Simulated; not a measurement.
# How the atoms sit in NaLaF₄

NaLaF₄ in the triclinic space group P1; a = 6.156 Å, b = 7.205 Å, c = 7.220 Å, α = 63.4°, β = 64.8° and γ = 64.8°. The picture shows the structure after relaxing cell and atoms with PBEsol.

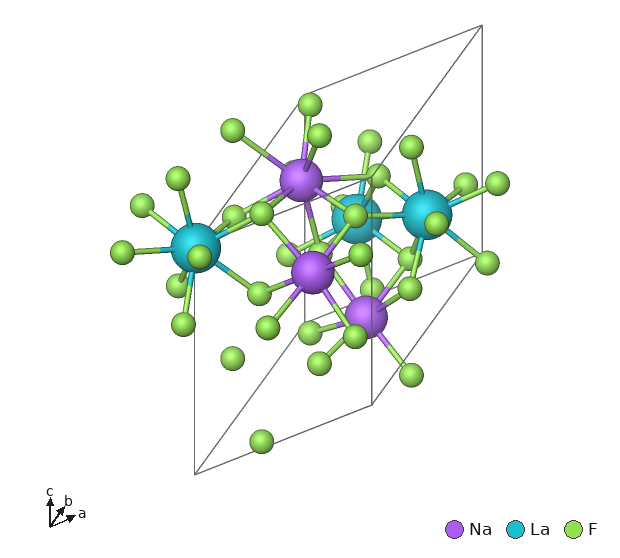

Thin lines mark the conventional cell. Atoms beyond the cell are drawn where they complete the neighbours of those inside.

Of the 3 Na atoms in the cell, 2 have six F neighbours, 2.29–2.49 Å away. The other 1 has nine F neighbours, three at 2.38–2.41 Å and six at 2.59–2.73 Å, at the corners of a distorted tricapped trigonal prism. Each La has nine F neighbours, 2.39–2.52 Å away, at the corners of a distorted tricapped trigonal prism. Taken together, the bonds run through the whole crystal in three dimensions.

With 3 formula units in a cell of 248.0 Å³ the density is 4.78 g/cm³. Whether NaLaF₄ takes this structure at room conditions isn't tested here.

The run (cell relaxation, PBEsol, NaLaF4, 18 atoms, k-mesh 5×5×5, cutoff 420 eV) took 2.3 min on 4 threads of Intel Xeon 6975P-C (Granite Rapids), shared host.
